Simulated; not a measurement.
**Single-point calculation, with input and output: BaTiO3**

System: BaTiO3 (Pm-3m, 5 atoms in the cell).
Method: DFT r2SCAN+U, scalar-relativistic, plane waves, PAW, Ueff = 4 eV on Ti d, spin-polarised.

The structure derives from an entry of the Crystallography Open Database. Figures and captions count atoms from 1; the log counts them from 0 in places.

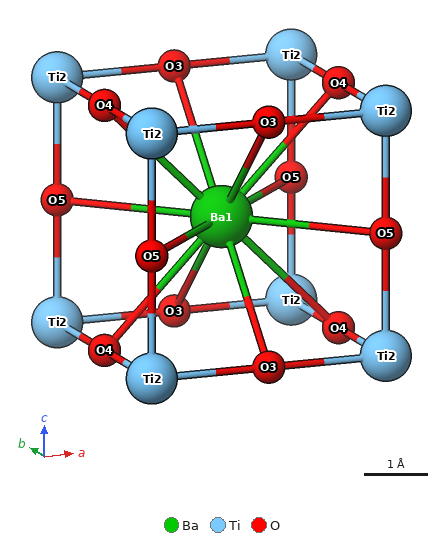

The structure (ball-and-stick view of the cell of the calculation, seen slightly off an axis; atoms are numbered from 1 in the order of the input). An atom can appear more than once, as a periodic image.

Input
```yaml
crystal:
  lattice:
    - [4.0073, 0.0, 0.0]
    - [0.0, 4.0073, 0.0]
    - [0.0, 0.0, 4.0073]
  atoms:
    - { symbol: Ba, position: [0.5, 0.5, 0.5] }
    - { symbol: Ti, position: [0.0, 0.0, 0.0], spin: 1.0 }
    - { symbol: O, position: [0.5, 0.0, 0.0] }
    - { symbol: O, position: [0.0, 0.5, 0.0] }
    - { symbol: O, position: [0.0, 0.0, 0.5] }
basis:
  ecutwfc: 500
kpoints:
  mp_grid: { grid: [4, 4, 4] }
hamiltonian:
  xc: r2scan
  hubbard: { sites: [{ species: Ti, l: d, u_eff: 4.0 }] }
scf:
  occupations: { method: gaussian, width: 0.1 }
  lower_state_search: "off"
output:
  forces: true
  stress: true
  eigenvalues: true
  populations: true
magnetization:
  spin_polarized: true
```

Machine: 2 threads of Arm Neoverse V2, 24 GiB of memory available, shared host.

Run as:
```bash
dft run input.yaml --threads 2 --pin off --max-ram 5120MiB --backend cpu --events-out ev --progress --plain --runs-dir out
```

Output
```
Ba: projections on atomic orbitals take those of the free atom [Kr 4d10] 5s2 5p6 6s2, of charge +0.00 (hamiltonian.pseudopotentials.projection_atoms); the dataset's partial waves leave at most 9.7e-6 of an orbital's norm unspanned inside its sphere
Ti: projections on atomic orbitals take those of the free atom [Ne] 3s2 3p6 3d2 4s2, of charge +0.00 (hamiltonian.pseudopotentials.projection_atoms); the dataset's partial waves leave at most 4.1e-7 of an orbital's norm unspanned inside its sphere
O: projections on atomic orbitals take those of the free atom [He] 2s2 2p4, of charge +0.00 (hamiltonian.pseudopotentials.projection_atoms); the dataset's partial waves leave at most 1.9e-8 of an orbital's norm unspanned inside its sphere
Engine: dft, aarch64-unknown-linux-gnu
Pseudopotentials: kind: paw
Pseudopotential: Ba, paw, valence charge 10, recommended cutoff 500 eV (meta_gga), Ba.paw
Pseudopotential: Ti, paw, valence charge 12, recommended cutoff 500 eV (meta_gga), Ti.paw
Pseudopotential: O, paw, valence charge 6, recommended cutoff 500 eV (meta_gga), O.paw
Functional definition: r2SCAN
  parameter k0 = 0.174
  parameter k1 = 0.065
  parameter a1 = 4.9479
  exchange = r2scan_x(k0 = k0, k1 = k1, a1 = a1)
  correlation = r2scan_c
Crystal: 5 atoms, lattice volume = 64.351 Å³
Basis set: ecut = 500 eV, 1647 PW (Γ), exchange–correlation on 120×120×120 points (64 copies of the dense FFT grid, shifted against one another)
Bands: 26, of which v1, the nominal top of the filled ones, is band 20 counted from 1 (19 counted from 0)
Symmetry: 48 space group operations
Space group: Pm-3m (ITA 221), of the structure as read, at distance tolerance 4.0e-5 Å
Magnetic group: BNS 221.92 (UNI 1594), of the structure as read, at distance tolerance 4.0e-5 Å
k-points: 10 of 64
Non-local potential: Ba, projectors of the file, l = 0: 3, l = 1: 2, l = 2: 2, l = 3: 2
Non-local potential: Ti, projectors of the file, l = 0: 3, l = 1: 2, l = 2: 3, l = 3: 1
Non-local potential: O, projectors of the file, l = 0: 2, l = 1: 2, l = 2: 1
PAW form: soft (Blöchl's): semilocal exchange-correlation on the pseudo side does not see the compensation charge
PAW frozen core: Ba, regenerated for the run's functional (the file was generated under x = pbe(κ = 0.804, μ = 0.2195149727645171), c = pbe(β = 0.06672455060314922))
PAW frozen core: Ti, regenerated for the run's functional (the file was generated under x = pbe(κ = 0.804, μ = 0.2195149727645171), c = pbe(β = 0.06672455060314922))
PAW frozen core: O, regenerated for the run's functional (the file was generated under x = pbe(κ = 0.804, μ = 0.2195149727645171), c = pbe(β = 0.06672455060314922))
PAW one-centre angular grid: Ba, 302 points (default); XC on 160 Gauss nodes
PAW one-centre angular grid: Ti, 590 points (default); XC on 160 Gauss nodes
PAW one-centre angular grid: O, 302 points (default); XC on 160 Gauss nodes
Initial density: superposition of atomic densities (chi_scale 0.1, normalization cell, long waves kept (reshape's long-wave potential 0.00 eV rms))
Starting moments: Σ|m| = 1 μB on 1 of 5 sites
Initial wavefunctions: pseudopotential atomic-orbital guess
Functional: x = r2scan, c = r2scan; τ floored in thin density (d = 2e-4 eV/Å³)
SCF iter   1: F=-10178.166061 eV  HF=-10180.501118 eV  |F-HF|=2.34e0  |Δ(HF+E_count)|=         —  Δρ=5.94e-2 (↑5.94e-2 ↓2.60e-2)  dr2=4.30e0  dr2_τ=1.13e-1  dr2_m=5.45e-1  M=0.000 μB ∫|m|=0.327 μB  β_m=0.30  ethr=3.10e-3  ⟨swp⟩=7.0  Hψ=2799  notcnv=0
preconditioner: auto → Resta (q_TF=auto, 2.520 Å⁻¹)  ε∞=4.6  [insulator: Δε(μ)=3.419 eV  Ē_g=13.433 eV  σ=0.100 eV  W_gap=1.00  n_scr=18 (ndim 8)  ℏωp=25.4 eV  f_vac=0.000  D(μ)=0.00/eV (n_scr^D=0)  ε∞_Penn≈4.6]
spin=Collinear: Resta preconditioning applied to the charge; magnetization (m = ρ↑ − ρ↓) channel mixes plain (no charge-response kernel on spin).
SCF iter   2: F=-10179.659924 eV  HF=-10180.369607 eV  |F-HF|=7.10e-1  |Δ(HF+E_count)|=   1.32e-1  Δρ=3.76e-2 (↑3.76e-2 ↓2.04e-2)  dr2=1.57e0  dr2_τ=1.60e-2  dr2_m=2.61e-1  M=0.000 μB ∫|m|=0.347 μB  β_m=0.30  ethr=3.10e-3  ⟨swp⟩=3.3  Hψ=1260  notcnv=0  defer=34  κ⁻¹=1.0e0(r=1)
SCF iter   3: F=-10180.275710 eV  HF=-10180.294256 eV  |F-HF|=1.85e-2  |Δ(HF+E_count)|=   7.54e-2  Δρ=2.12e-2 (↑1.62e-2 ↓2.12e-2)  dr2=2.65e-1  dr2_τ=1.46e-2  dr2_m=1.16e-1  M=0.000 μB ∫|m|=0.383 μB  β_m=0.30  ethr=3.10e-3  ⟨swp⟩=3.3  Hψ=1243  notcnv=0  defer=35  κ⁻¹=8.2e-3(r=2)
SCF iter   4: F=-10180.054120 eV  HF=-10180.434697 eV  |F-HF|=3.81e-1  |Δ(HF+E_count)|=   1.40e-1  Δρ=2.20e-2 (↑2.20e-2 ↓1.11e-2)  dr2=5.34e-1  dr2_τ=9.70e-3  dr2_m=8.31e-2  M=0.000 μB ∫|m|=0.265 μB  β_m=0.30  ethr=6.62e-4  ⟨swp⟩=3.0  Hψ=1232  notcnv=0  defer=34  κ⁻¹=8.7e-4(r=3)
SCF iter   5: F=-10180.313024 eV  HF=-10180.390279 eV  |F-HF|=7.73e-2  |Δ(HF+E_count)|=   4.44e-2  Δρ=1.45e-2 (↑4.85e-3 ↓1.45e-2)  dr2=1.43e-1  dr2_τ=8.19e-3  dr2_m=3.67e-2  M=0.000 μB ∫|m|=0.280 μB  β_m=0.30  ethr=6.62e-4  ⟨swp⟩=3.0  Hψ=1138  notcnv=0  defer=34  κ⁻¹=6.0e-4(r=4)
SCF iter   6: F=-10180.407764 eV  HF=-10180.388209 eV  |F-HF|=1.96e-2  |Δ(HF+E_count)|=   2.07e-3  Δρ=7.58e-3 (↑7.58e-3 ↓5.81e-3)  dr2=2.90e-3  dr2_τ=1.58e-3  dr2_m=2.61e-2  M=0.000 μB ∫|m|=0.219 μB  β_m=0.30  ethr=3.59e-4  ⟨swp⟩=2.1  Hψ=1208  notcnv=0  defer=32  κ⁻¹=7.3e-6(r=5)
SCF iter   7: F=-10180.408950 eV  HF=-10180.400921 eV  |F-HF|=8.03e-3  |Δ(HF+E_count)|=   1.27e-2  Δρ=6.46e-3 (↑3.92e-3 ↓6.46e-3)  dr2=7.10e-3  dr2_τ=4.14e-4  dr2_m=1.55e-2  M=0.000 μB ∫|m|=0.192 μB  β_m=0.30  ethr=7.25e-6  ⟨swp⟩=2.0  Hψ=1055  notcnv=0  defer=32
Mixer restart at iter 7: flushing history
spin-set hold released at iteration 7 (site moments contracting): the magnetisation degrees of freedom join the quasi-Newton model from the next iteration; the mixer history was flushed
SCF iter   8: F=-10180.415314 eV  HF=-10180.407119 eV  |F-HF|=8.19e-3  |Δ(HF+E_count)|=   6.20e-3  Δρ=4.52e-3 (↑3.80e-3 ↓4.52e-3)  dr2=6.70e-4  dr2_τ=2.16e-4  dr2_m=1.01e-2  M=0.000 μB ∫|m|=0.163 μB  β_m=0.30  ethr=7.25e-6  ⟨swp⟩=2.0  Hψ=994  notcnv=0  defer=32  κ⁻¹=1.0e0(r=1)
SCF iter   9: F=-10180.418269 eV  HF=-10180.414909 eV  |F-HF|=3.36e-3  |Δ(HF+E_count)|=   7.79e-3  Δρ=2.75e-3 (↑2.75e-3 ↓2.61e-3)  dr2=8.18e-5  dr2_τ=8.02e-5  dr2_m=4.19e-3  M=0.000 μB ∫|m|=0.118 μB  β_m=0.30  ethr=1.68e-6  ⟨swp⟩=2.0  Hψ=826  notcnv=0  defer=32  κ⁻¹=1.3e-1(r=2)
SCF iter  10: F=-10180.420381 eV  HF=-10180.419929 eV  |F-HF|=4.51e-4  |Δ(HF+E_count)|=   5.02e-3  Δρ=1.10e-3 (↑1.08e-3 ↓1.10e-3)  dr2=3.11e-5  dr2_τ=1.35e-5  dr2_m=6.89e-4  M=0.000 μB ∫|m|=0.054 μB  β_m=0.30  ethr=2.05e-7  ⟨swp⟩=3.0  Hψ=973  notcnv=0  defer=32  κ⁻¹=1.6e-2(r=3)
SCF iter  11: F=-10180.420657 eV  HF=-10180.420448 eV  |F-HF|=2.09e-4  |Δ(HF+E_count)|=   5.19e-4  Δρ=7.91e-4 (↑7.08e-4 ↓7.91e-4)  dr2=1.10e-5  dr2_τ=7.69e-6  dr2_m=3.28e-4  M=0.000 μB ∫|m|=0.034 μB  β_m=0.30  ethr=7.78e-8  ⟨swp⟩=2.5  Hψ=897  notcnv=0  defer=32  κ⁻¹=4.0e-3(r=4)
SCF iter  12: F=-10180.420823 eV  HF=-10180.420816 eV  |F-HF|=6.51e-6  |Δ(HF+E_count)|=   3.68e-4  Δρ=1.75e-4 (↑1.75e-4 ↓8.69e-5)  dr2=5.87e-6  dr2_τ=4.59e-7  dr2_m=8.12e-6  M=0.000 μB ∫|m|=0.005 μB  β_m=0.30  ethr=2.74e-8  ⟨swp⟩=3.0  Hψ=1161  notcnv=0  defer=32  κ⁻¹=5.9e-5(r=5)
SCF iter  13: F=-10180.420829 eV  HF=-10180.420828 eV  |F-HF|=1.43e-6  |Δ(HF+E_count)|=   1.18e-5  Δρ=4.03e-5 (↑3.22e-5 ↓4.03e-5)  dr2=3.83e-7  dr2_τ=2.54e-8  dr2_m=4.76e-7  M=0.000 μB ∫|m|=0.001 μB  β_m=0.30  ethr=1.47e-8  ⟨swp⟩=2.2  Hψ=898  notcnv=0  defer=32  κ⁻¹=3.7e-6(r=6)
SCF iter  14: F=-10180.420830 eV  HF=-10180.420829 eV  |F-HF|=3.10e-7  |Δ(HF+E_count)|=   1.36e-6  Δρ=2.16e-5 (↑1.62e-5 ↓2.16e-5)  dr2=1.18e-7  dr2_τ=6.89e-9  dr2_m=1.22e-7  M=0.000 μB ∫|m|=0.000 μB  β_m=0.30  ethr=2.50e-10  ⟨swp⟩=10.9  Hψ=2702  notcnv=0  κ⁻¹=2.6e-6(r=7)
iter 15 did not close the SCF: its close was put off for a magnetic moment that had not settled (scf_convergence_deferred on its scf_iter line)
SCF iter  15: F=-10180.420830 eV  HF=-10180.420830 eV  |F-HF|=1.32e-8  |Δ(HF+E_count)|=   3.94e-7  Δρ=4.81e-6 (↑4.81e-6 ↓2.60e-6)  dr2=9.28e-9  dr2_τ=4.27e-10  dr2_m=5.06e-9  M=0.000 μB ∫|m|=0.000 μB  β_m=0.30  ethr=2.50e-10  ⟨swp⟩=4.5  Hψ=1831  notcnv=0  κ⁻¹=2.1e-7(r=8)
iter 16 did not close the SCF: its close was put off for a magnetic moment that had not settled (scf_convergence_deferred on its scf_iter line)
SCF iter  16: F=-10180.420830 eV  HF=-10180.420830 eV  |F-HF|=2.74e-9  |Δ(HF+E_count)|=   1.48e-8  Δρ=2.07e-6 (↑2.07e-6 ↓1.15e-6)  dr2=2.54e-9  dr2_τ=9.64e-11  dr2_m=1.20e-9  M=0.000 μB ∫|m|=0.000 μB  β_m=0.30  ethr=2.32e-11  ⟨swp⟩=1.3  Hψ=1525  notcnv=0  κ⁻¹=3.3e-7(r=8)
iter 17 did not close the SCF: its close was put off for a magnetic moment that had not settled (scf_convergence_deferred on its scf_iter line)
SCF iter  17: F=-10180.420830 eV  HF=-10180.420830 eV  |F-HF|=1.82e-12  |Δ(HF+E_count)|=   4.84e-9  Δρ=4.60e-7 (↑4.60e-7 ↓3.88e-7)  dr2=1.38e-10  dr2_τ=5.83e-12  dr2_m=4.64e-11  M=0.000 μB ∫|m|=0.000 μB  β_m=0.30  ethr=6.34e-12  ⟨swp⟩=1.4  Hψ=1585  notcnv=0  κ⁻¹=3.7e-8(r=8)
SCF iter  18: F=-10180.420830 eV  HF=-10180.420830 eV  |F-HF|=1.46e-11  |Δ(HF+E_count)|=  4.18e-11  Δρ=3.30e-7 (↑3.30e-7 ↓2.81e-7)  dr2=6.87e-11  dr2_τ=3.05e-12  dr2_m=2.00e-11  M=0.000 μB ∫|m|=0.000 μB  ethr=1.00e-12  ⟨swp⟩=1.0  Hψ=1096  notcnv=0
WARN: the starting moments were not kept: the SCF closed with an absolute magnetisation of 4.6e-6 μB, where they sum to 1 μB in size (1 site). That is at most 0.1 of that sum. Measured as dr2_m measures the in/out step, that magnetisation stands 4.5e-12 eV from none, at or under the dr2_threshold of 1.0e-7 eV: it is no larger than a step whose dr2_m would equal this threshold. The system may hold no moment; this SCF shows only that its start led to no more than that. To try another start: raise the starting moments (crystal.atoms[].spin, magnetization.per_species, magnetization.initial_magnetization, or on a non-collinear deck that types none of these the spinor_matrix: blocks that start its atoms; where the total moment is fixed, keep their sum and leave initial_magnetization as it is; typed ones take the place of any that the run laid by itself, positive ones on a crystal's lanthanoids without a Hubbard term where scf.initial_density.shell_occupations: [] is typed) or, if the notice of its spin-set hold's release reads "site moments contracting" or "site moments show no strong build", lengthen the hold (scf.mixing.spin_hold: { on: { confirm: 4 } }). Each may lead to a state that holds a moment. A second SCF, from the converged charge density, with the starting moments and any scf.initial_density.shell_occupations laid on it anew, would have followed, and was not run: the deck does not ask for one (magnetization.retry_lost_moments is false, the default). To let it run, set magnetization.retry_lost_moments: true and run the deck again, where that key's refused combinations let it; where memory then withholds it, that run's warning says so.
SCF 1 converged in 18 iterations: F = -10180.420830 eV  dr2 = 6.87e-11
  greatest PAW one-centre occupation: 1.000 electrons in one spin orbital (limit 2), on the Ti atom at site 1 (counted from 0), in its partial waves of l = 0
```

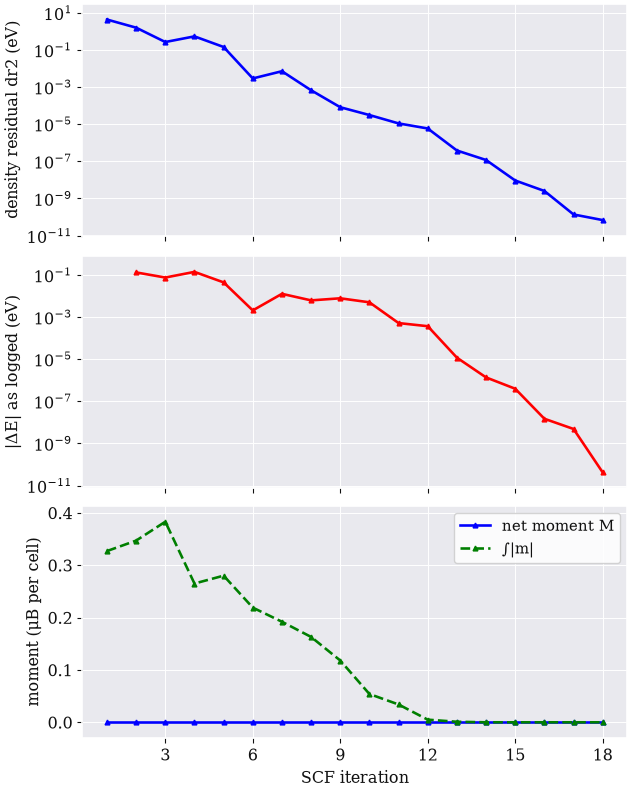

Convergence of the self-consistent field: density residual dr2, size of the energy change and magnetic moment against the SCF iteration. The residual falls unevenly and jumps up by a factor of two or more 2 times on the way down. The net moment stays at 0.0 μB per cell, and ∫|m| falls to zero.

```
this state was not tested for a lower state beside it, because the mixer in use, unlike msr1, does not test its closes by its own steps (another_mixer; see scf.mixing.algorithm and scf.lower_state_search)
SCF converged after 18 iterations
Magnetization: 0.0000 μB (20.0000 up, 20.0000 down)
Absolute magnetization: 0.0000 μB (∫|ρ↑−ρ↓|, with the PAW one-centre terms)
Spin contamination: 0.0000 ħ² per cell (⟨S²⟩ above its minimum at these occupations)
Per-site moments (μB) at R_I (Å): [(1.301983563382383e-7, 1.1688554642526514), (-7.02907867332247e-7, 0.826505625), (-1.2334394723065185e-7, 0.826505625), (-1.2334394708501073e-7, 0.826505625), (-1.233439471405718e-7, 0.826505625)]
Free energy (F): -10180.420830 eV
Harris-Foulkes:  -10180.420830 eV  (|F-HF|=1.46e-11)
Internal energy: -10180.420830 eV  (E = F + TS)
E sigma→0 (E₀):  -10180.420830 eV
Fermi energy:    11.436630 eV
--- Per-component energies (eV) ---
  E_band       = -178.783311
  E_kinetic    = 972.892425
  E_local      = -2089.097844  (includes V_loc(G=0)·N_el)
  E_nonlocal   = 197.693081
  E_hartree    = 812.221688
  E_xc         = -475.662034
  E_vxc        = -604.577468  (∫ρ·V_xc dr)
  E_hubbard    = 3.238038  (on-site DFT+U / exact-exchange correction)
  E_vhub       = 2.292792  (the Hubbard potential's part of the band-sum identity)
  E_paw        = -6783.938512  (= ΣΔE_a)
  E_vpaw       = -319.131956  (= ΣTr[D̂ρ^β])
  E_aug_tail   = 0.003081  (compensation charges beyond the density's cutoff)
  E_vtau       = 36.699131  (kinetic-family band-sum trace: ∫τ·v_τ [+ j·A + Jᵃ·Aᵃ] dr)
  E_ewald      = -2817.491890
  E_core_change = -0.278864  (= ΣΔE_core)
  E_smearing   = -0.000000  (= −TS)
  E_closure    = 0.000000  (closes the sum)
  Σ components = -10180.420830   (vs F -10180.420830, Δ=0.00e0)
--- Forces (eV/Å), atoms counted from 1 ---
  atom   1  Ba     0.00000000    -0.00000000    -0.00000000
  atom   2  Ti    -0.00000000    -0.00000000     0.00000000
  atom   3  O     -0.00000000    -0.00000000     0.00000000
  atom   4  O      0.00000000     0.00000000    -0.00000000
  atom   5  O      0.00000000    -0.00000000     0.00000000
  max |Σ_I F_I| component: 3.41e-29 eV/Å
--- Stress (GPa, compression-positive) ---
       -0.419773       0.000000       0.000000
        0.000000      -0.419773      -0.000000
        0.000000       0.000000      -0.419773
  P = ⅓ Tr σ = -0.4198 GPa (-4.198 kbar)
--- Band table (eV; the first three rows and the last of 20) ---
  k-point 0 ↑: bands = ["-49.9192", "-24.9995", "-24.9995", "-24.9995", "-15.2428", "-7.7571", "-7.0121", "-7.0121", "-0.0273", "-0.0273", "-0.0273", "7.6557", "7.6557", "7.6557", "8.9665", "8.9665", "8.9665", "9.9588", "9.9588", "9.9588", "12.7542", "12.7542", "12.7542", "14.0685", "14.0685", "15.7971"]
  k-point 1 ↑: bands = ["-49.9186", "-25.0229", "-24.9986", "-24.9986", "-15.1785", "-7.8122", "-6.9992", "-6.9552", "0.0674", "0.0674", "0.1722", "6.7813", "7.4956", "7.4956", "8.5710", "8.6032", "8.6032", "8.8977", "9.6330", "9.6330", "12.8057", "13.5303", "13.5303", "14.0868", "15.3243", "16.7554"]
  k-point 2 ↑: bands = ["-49.9176", "-25.0465", "-24.9977", "-24.9977", "-15.1121", "-7.9433", "-6.9862", "-6.8059", "0.1675", "0.1675", "0.3692", "5.9676", "7.2381", "7.2381", "8.1992", "8.2325", "8.4386", "8.4386", "9.3470", "9.3470", "12.8589", "14.0996", "14.2056", "14.2056", "16.1810", "17.8256"]
  k-point 9 ↓: bands = ["-49.9169", "-25.0417", "-25.0417", "-25.0417", "-14.9605", "-6.8786", "-6.8786", "-6.8786", "-0.6898", "-0.6898", "-0.6898", "5.3927", "6.1703", "6.1703", "7.8895", "7.8895", "7.8895", "10.1190", "10.1190", "10.1190", "14.7802", "14.7802", "14.7802", "17.5133", "17.5133", "17.5133"]
Occupation matrices written to [file]
--- Löwdin populations: 5 sites ---
  site symbol       q [e]    m [muB]
     0     Ba      8.2199     0.0000
     1     Ti     10.5123    -0.0000
     2      O      6.9687     0.0000
     3      O      6.9687     0.0000
     4      O      6.9687     0.0000
  spilling = 0.009045 (of n_electrons = 40.000000)
```

File populations.tsv
```
# site	symbol	l	j	q_up	q_dn
# orbitals = lowdin
# n_electrons = 40.000000
# spilling = 0.009045
# projection_atom_Ba: [Kr 4d10] 5s2 5p6 6s2
# projection_atom_Ti: [Ne] 3s2 3p6 3d2 4s2
# projection_atom_O: [He] 2s2 2p4
0	Ba	0_5S	-	0.964423	0.964423
0	Ba	0_6S	-	0.169031	0.169031
0	Ba	1_5P	-	2.976514	2.976514
1	Ti	0_3S	-	0.955437	0.955437
1	Ti	0_4S	-	0.248892	0.248892
1	Ti	1_3P	-	2.993571	2.993571
1	Ti	2_3D	-	1.058243	1.058244
2	O	0_2S	-	0.902240	0.902240
2	O	1_2P	-	2.582087	2.582087
3	O	0_2S	-	0.902240	0.902240
3	O	1_2P	-	2.582087	2.582087
4	O	0_2S	-	0.902240	0.902240
4	O	1_2P	-	2.582087	2.582087
```

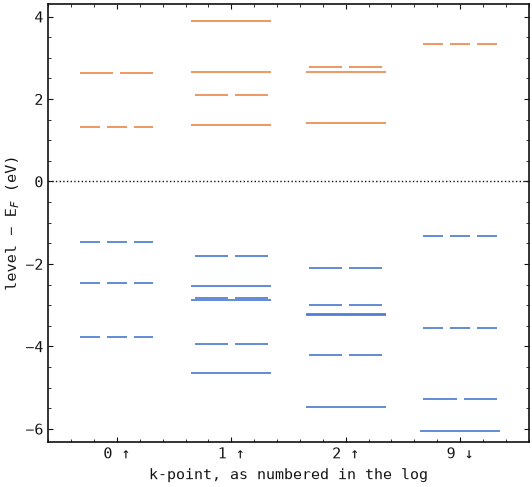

Kohn–Sham levels near the Fermi level (dotted) at the few k-points that the log prints; levels within 0.02 eV of each other stand side by side. Among these points the highest filled and lowest empty levels are 2.64 eV apart, which is the gap on the mesh.

Summary

| quantity | value |
| --- | --- |
| outcome | converged |
| space group (tolerance 0.01 Å) | Pm-3m (221) |
| electrons treated | 40 |
| free energy | −10180.4208 eV |
| Fermi energy | 11.437 eV |
| gap on the k-point mesh | 2.64 eV |
| net moment of the cell | 0.00 μB |
| integrated absolute moment | 0.00 μB |
| pressure | −0.42 GPa |
| largest force (length of the vector) | under 0.001 eV/Å |
| wall time | 7.1 s (CPU time 14 s) |
| peak memory | 0.51 GiB |

Notes

The electronic state found may not be the lowest one. Warnings of the run: some starting moments were not kept; the state was not tested for a lower one.
